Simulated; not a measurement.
# SnO₂: simulated valence spectra at two photon energies

SnO₂, hexagonal, space group P6₃/mmc (No. 194); a = 3.231 Å and c = 10.791 Å. An LDA calculation by the program (a plane-wave cutoff of 420 eV and 12 × 12 × 4 k-points); the density of states was taken on 18 × 18 × 4 k-points. Each shell's density of states is weighted with its atomic cross section and its angular factor (linearly polarised light, analyser at 0°) and broadened (Gaussian of 0.3 eV, Lorentzian of 0.2 eV growing by 0.08 eV per eV of depth).

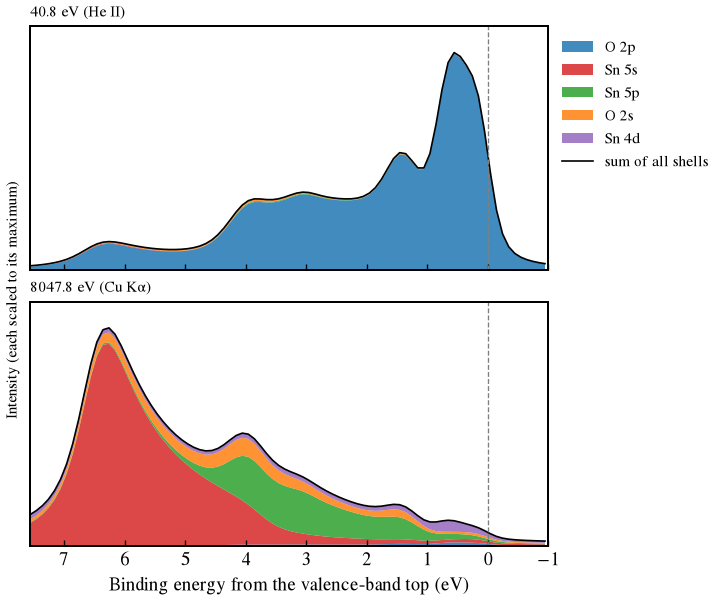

At 40.8 eV the plotted intensity is nearly all O 2p (97 %). At 8047.8 eV the plotted intensity is mainly Sn 5s (62 %) with Sn 5p (20 %) and O 2s (10 %). The share of Sn 5s grows the most on going to the higher photon energy. Between 40.8 and 8047.8 eV the cross section per electron falls by a factor of 1.7 × 10⁷ for O 2p and of 2000 for Sn 5s. Another strong line lies outside the plot: Sn 4d at 19.7 eV (with 8047.8 eV photons). Measured levels of such inner shells lie deeper. Spin–orbit coupling, left out here, splits the Sn 4d line. Deeper filled states (mostly O 2s, near 16.2 eV) aren't shown.

Kohn–Sham levels stand in for ionisation energies here, which is an approximation. This is not the usual form of SnO₂, which has the space group P4₂/mnm.

Measured cost: 14 s on 2 threads of Arm Neoverse V1, shared host (SCF, fields at the nuclei and DOS, LDA, SnO2, 6 atoms, k-mesh 12×12×4, cutoff 420 eV, dense mesh 18×18×4).
